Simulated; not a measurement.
Input of the run:

```
crystal:
  lattice:
    - [4.5509823377, 0.0, 0.0]
    - [-2.2754911689, 3.9412663166, 0.0]
    - [0.0, 0.0, 24.2896537965]
  atoms:
    - { symbol: Sn, position: [0.0, 0.0, 0.3088155233] }
    - { symbol: Ir, position: [0.6666666667, 0.3333333333, 0.3483373203] }
    - { symbol: Sn, position: [0.3333333333, 0.6666666667, 0.3844401736] }
    - { symbol: Sn, position: [0.6666666667, 0.3333333333, 0.4610537634] }
    - { symbol: Ir, position: [0.3333333333, 0.6666666667, 0.5000000073] }
    - { symbol: Sn, position: [0.0, 0.0, 0.5389462252] }
    - { symbol: Sn, position: [0.3333333333, 0.6666666667, 0.6155598358] }
    - { symbol: Ir, position: [0.0, 0.0, 0.6516626702] }
    - { symbol: Sn, position: [0.6666666667, 0.3333333333, 0.6911844809] }
basis:
  ecutwfc: 420
kpoints:
  mp_grid: { grid: [9, 9, 1] }
  band_path:
    path:
      - [0.5, 0, 0]
      - [0, 0, 0]
      - [0.3333333333333, 0.3333333333333, 0]
      - [0.5, 0, 0]
    npoints: 12
hamiltonian:
  xc: pbe
scf:
  occupations: { method: gaussian, width: 0.1 }
  n_extra_bands: 24
output:
  forces: true
  eigenvalues: true
  populations: true
  fatbands: true
  write_density: true
  write_potential: true
  elf: true
  volumetric_format: npy
efield:
  axis: 3
  dipole_correction: true
  ramp_width: 0.04
```

Launched with:
```bash
dft run input.yaml --threads 4 --pin off --max-ram 10240MiB --backend cpu --events-out ev --progress --plain --runs-dir out
```

What does the calculation give for the electronic structure? The path is M–Γ–K–M.

A metal: 6 bands cross the Fermi level along this path. Bands cross the Fermi level on every line of the path. At Γ the nearest levels lie 0.83 eV below and 0.29 eV above the Fermi level.

Spin-orbit coupling is left out, which matters for Ir.

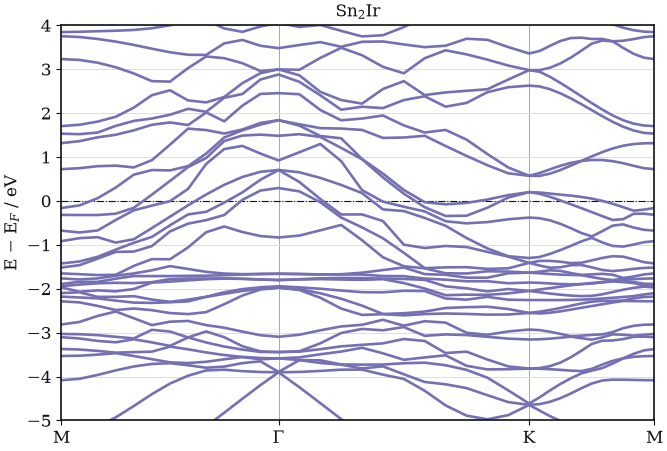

Band structure. Energies are counted from the Fermi level.

Cost: the PBE single point behind this (9 atoms in its input) took 73 s on 4 threads of Arm Neoverse V2, with a peak memory of 1.8 GiB. The host was shared with other jobs. The program was a development build.
